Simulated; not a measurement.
Single-point calculation of YSi

The run: single-point calculation of YSi (Cmcm, 4 atoms in the cell). Method and program: DFT PBE, scalar-relativistic, plane waves, PAW; levels and slopes on a dense k mesh at the converged density, no spin polarisation.

The structure derives from a Materials Project entry. Figures and captions count atoms from 1; the log counts them from 0 in places.

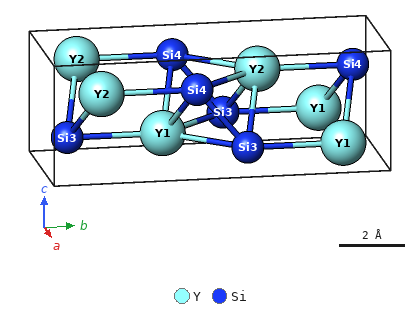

**Figure 1.** The structure (ball-and-stick view of the cell 2 times as large as that of the calculation, set on its symmetry axes, seen slightly off an axis; atoms are numbered from 1 in the order of the input). Near neighbours in the crystal (not all of them lie inside the picture): Y has 7 Si at 2.96 to 3.13 Å; Si has 2 Si at 2.49 Å and 7 Y at 2.96 to 3.13 Å.

**The input**
```yaml
crystal:
  lattice:
    - [2.1432990152, -5.2837738283, 0.0]
    - [2.1432990152, 5.2837738283, 0.0]
    - [0.0, 0.0, 3.83365494]
  atoms:
    - { symbol: "Y", position: [0.14062782, 0.85937218, 0.25] }
    - { symbol: "Y", position: [0.85937218, 0.14062782, 0.75] }
    - { symbol: Si, position: [0.42447612, 0.57552388, 0.25] }
    - { symbol: Si, position: [0.57552388, 0.42447612, 0.75] }
basis:
  ecutwfc: 420
kpoints:
  mp_grid: { grid: [10, 10, 10] }
hamiltonian:
  xc: pbe
scf:
  occupations: { method: gaussian, width: 0.05 }
output:
  forces: true
  eigenvalues: true
  eigenstates:
    nscf_kmesh: { grid: [22, 22, 22] }
    top_band: c6
    de_dk: true
    localisation: true
  stress: true
checkpoint:
  write: ck
  compress: false
  write_wavefunctions: false
  write_every: 100000
```

Run as:
```bash
dft run input.yaml --threads 2 --pin off --max-ram 5120MiB --backend cpu --events-out ev --progress --plain --runs-dir out
```

**Output**
```
Engine: dft, x86_64-unknown-linux-gnu
Pseudopotentials: kind: paw
Pseudopotential: Y, paw, valence charge 11, recommended cutoff 420 eV (normal), Y.paw
Pseudopotential: Si, paw, valence charge 4, recommended cutoff 420 eV (normal), Si.paw
Functional definition: PBE
  parameter kappa = 0.804
  parameter beta = 0.06672455060314922
  exchange = pbe_x(kappa = kappa, mu = beta*pi^2/3)
  correlation = pbe_c(beta = beta)
Crystal: 4 atoms, lattice volume = 86.830 Å³
Basis set: ecut = 420 eV, 1711 PW (Γ), exchange–correlation on 80×80×54 points (8 copies of the dense FFT grid, shifted against one another)
Bands: 19, of which v1, the nominal top of the filled ones, is band 15 counted from 1 (14 counted from 0)
Symmetry: 8 space group operations
Space group: Cmcm (ITA 63), of the structure as read, at distance tolerance 4.4e-5 Å
k-points: 186 of 1000
Non-local potential: Y, projectors of the file, l = 0: 3, l = 1: 2, l = 2: 2, l = 3: 1
Non-local potential: Si, projectors of the file, l = 0: 2, l = 1: 2, l = 2: 2
PAW form: soft (Blöchl's): semilocal exchange-correlation on the pseudo side does not see the compensation charge
PAW one-centre angular grid: Y, 590 points (default); XC on 64 Gauss nodes
PAW one-centre angular grid: Si, 110 points (default); XC on 64 Gauss nodes
Initial density: superposition of atomic densities (neutral atoms: chi_scale 0, normalization atom), corrected by the library's trained network
Initial wavefunctions: pseudopotential atomic-orbital guess
Functional: x = pbe(κ = 0.804, μ = 0.2195149727645171), c = pbe(β = 0.06672455060314922)
SCF iter   1: F=—  HF=-8972.413214 eV  |F-HF|=—  |Δ(HF+E_count)|=         —  Δρ=1.90e-3  dr2=4.34e-3  ethr=1.77e-3  ⟨swp⟩=5.9  Hψ=18402  notcnv=0
preconditioner: auto → Kerker (q_TF=auto, 2.285 Å⁻¹)  [metal: Δε(μ)=0.011 eV  Ē_g=5.579 eV  σ=0.050 eV  W_gap=0.12  n_scr=20 (ndim 8)  ℏωp=14.9 eV  f_vac=0.000  D(μ)=1.39/eV (n_scr^D=8)]
SCF iter   2: F=—  HF=-8972.411911 eV  |F-HF|=—  |Δ(HF+E_count)|=   1.30e-3  Δρ=1.14e-3  dr2=1.55e-3  ethr=1.45e-5  ⟨swp⟩=2.0  Hψ=6435  notcnv=0  defer=1
SCF iter   3: F=—  HF=-8972.411935 eV  |F-HF|=—  |Δ(HF+E_count)|=   2.43e-5  Δρ=2.18e-4  dr2=1.07e-4  ethr=5.17e-6  ⟨swp⟩=2.1  Hψ=4477  notcnv=0  defer=1
SCF iter   4: F=—  HF=-8972.411917 eV  |F-HF|=—  |Δ(HF+E_count)|=   1.82e-5  Δρ=9.61e-5  dr2=1.27e-5  ethr=3.57e-7  ⟨swp⟩=2.6  Hψ=5062  notcnv=0  defer=1
SCF iter   5: F=—  HF=-8972.411921 eV  |F-HF|=—  |Δ(HF+E_count)|=   3.36e-6  Δρ=1.24e-5  dr2=1.77e-7  ethr=4.23e-8  ⟨swp⟩=2.8  Hψ=5666  notcnv=0  defer=1
SCF iter   6: F=—  HF=-8972.411920 eV  |F-HF|=—  |Δ(HF+E_count)|=   7.34e-7  Δρ=2.62e-6  dr2=3.99e-9  ethr=5.88e-10  ⟨swp⟩=2.0  Hψ=4610  notcnv=0  defer=1
SCF iter   7: F=—  HF=-8972.411920 eV  |F-HF|=—  |Δ(HF+E_count)|=   1.56e-9  Δρ=5.72e-7  dr2=2.13e-10  ethr=1.33e-11  ⟨swp⟩=2.7  Hψ=6086  notcnv=0  defer=1
SCF iter   8: F=-8972.411920 eV  HF=-8972.411920 eV  |F-HF|=5.46e-12  |Δ(HF+E_count)|=  7.28e-11  Δρ=9.21e-8  dr2=8.16e-12  ethr=1.00e-12  ⟨swp⟩=4.6  Hψ=17051  notcnv=0
the search or the solves at the SCF's close seem to have found levels that the self-consistency loop had missed (the run counts 1). By its estimate they hold under 1e-12 electrons; where the run keeps them, the occupations were computed again with them
SCF 1 converged in 8 iterations: F = -8972.411920 eV  dr2 = 8.16e-12
  greatest PAW one-centre occupation: 0.993 electrons in one spin orbital (limit 2), on the Y atom at site 1 (counted from 0), in its partial waves of l = 0
```

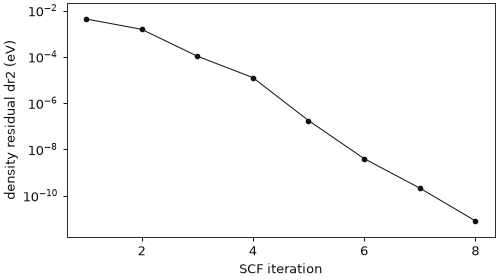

**Figure 2.** Convergence of the self-consistent field: density residual dr2 against the SCF iteration. The residual falls at every step.

```
NSCF: frozen V_eff on 1596 k-points
SCF converged after 8 iterations
Free energy (F): -8972.411920 eV
Harris-Foulkes:  -8972.411920 eV  (|F-HF|=5.46e-12)
Internal energy: -8972.410173 eV  (E = F + TS)
E sigma→0 (E₀):  -8972.411047 eV
Entropy (-TS):   -0.001747 eV (-0.437 meV/atom)
Fermi energy:    10.488060 eV
--- Per-component energies (eV) ---
  E_band       = -174.230163
  E_kinetic    = 694.366521
  E_local      = -1188.296179  (includes V_loc(G=0)·N_el)
  E_nonlocal   = 150.520958
  E_hartree    = 387.885887
  E_xc         = -459.821225
  E_vxc        = -495.457560  (∫ρ·V_xc dr)
  E_paw        = -6676.045559  (= ΣΔE_a)
  E_vpaw       = -111.135674  (= ΣTr[D̂ρ^β])
  E_aug_tail   = 0.000018  (compensation charges beyond the density's cutoff)
  E_ewald      = -1881.020594
  E_smearing   = -0.001747  (= −TS)
  E_closure    = 0.000000  (closes the sum)
  Σ components = -8972.411920   (vs F -8972.411920, Δ=0.00e0)
--- Forces (eV/Å), atoms counted from 1 ---
  atom   1  Y      0.00000000    -0.01073927     0.00000000
  atom   2  Y      0.00000000     0.01073927     0.00000000
  atom   3  Si     0.00000000     0.07775877     0.00000000
  atom   4  Si     0.00000000    -0.07775877     0.00000000
  max |Σ_I F_I| component: 0.00e0 eV/Å
--- Stress (GPa, compression-positive) ---
       -0.174145       0.000000       0.000000
        0.000000      -0.059405       0.000000
        0.000000       0.000000       0.115764
  P = ⅓ Tr σ = -0.0393 GPa (-0.393 kbar)
--- Band table (eV; the first three rows and the last of 186) ---
  k-point 0: bands = ["-31.7633", "-31.7040", "-12.0162", "-11.8321", "-11.7697", "-11.7558", "-11.6119", "-11.5961", "0.0828", "4.5006", "7.6738", "8.1150", "8.8166", "9.2269", "10.6960", "11.2350", "12.2550", "13.0633", "13.0727"]
  k-point 1: bands = ["-31.7609", "-31.7045", "-12.0048", "-11.8281", "-11.7835", "-11.7555", "-11.6202", "-11.6190", "0.1888", "4.5374", "7.7634", "7.9258", "8.1052", "9.9580", "10.6252", "10.7623", "12.0750", "13.0222", "13.0633"]
  k-point 2: bands = ["-31.7542", "-31.7062", "-11.9724", "-11.8181", "-11.8170", "-11.7551", "-11.6797", "-11.6446", "0.5012", "4.5442", "6.9736", "8.0045", "8.0869", "9.9784", "10.2612", "10.5483", "11.8600", "12.5758", "13.0948"]
  k-point 185: bands = ["-31.7236", "-31.7236", "-12.0279", "-12.0279", "-11.7717", "-11.7717", "-11.6395", "-11.6395", "2.7326", "2.7326", "6.6355", "6.6355", "8.8153", "8.8153", "10.4446", "10.4446", "12.0392", "12.0392", "12.4951"]
--- Fermi surface from the table of eigenstates, both spin states counted (twice the sheets' area in a run without spin) ---
  How far the three rows differ hints at the mesh's error and does not bound it.
  reading                E - E_F (eV)   area (Å⁻²)  resistivity times mean free path along x, y, z (Ω·m²), under one mean free path over the surface
  by tetrahedra               -0.0038       17.474  5.4884e-15  3.1957e-15  8.1994e-16
  by the states' slopes       -0.0042       17.332  5.5322e-15  3.2289e-15  8.2624e-16
  on every second point       -0.0080       17.257  5.4090e-15  3.0130e-15  8.4986e-16
```

**Results in brief**

| quantity | value |
| --- | --- |
| outcome | converged |
| space group (tolerance 0.01 Å) | Cmcm (63) |
| electrons treated | 30 |
| free energy | −8972.4119 eV |
| Fermi energy | 10.488 eV |
| pressure | −0.04 GPa |
| largest force (length of the vector) | 0.078 eV/Å |
| hardware | 2 threads of Intel Xeon @ 2.50GHz (Skylake/Cascade Lake), 64 GiB of memory available, shared host |
| wall time | 71 s (CPU time 2.3 min) |
| peak memory | 1.6 GiB |
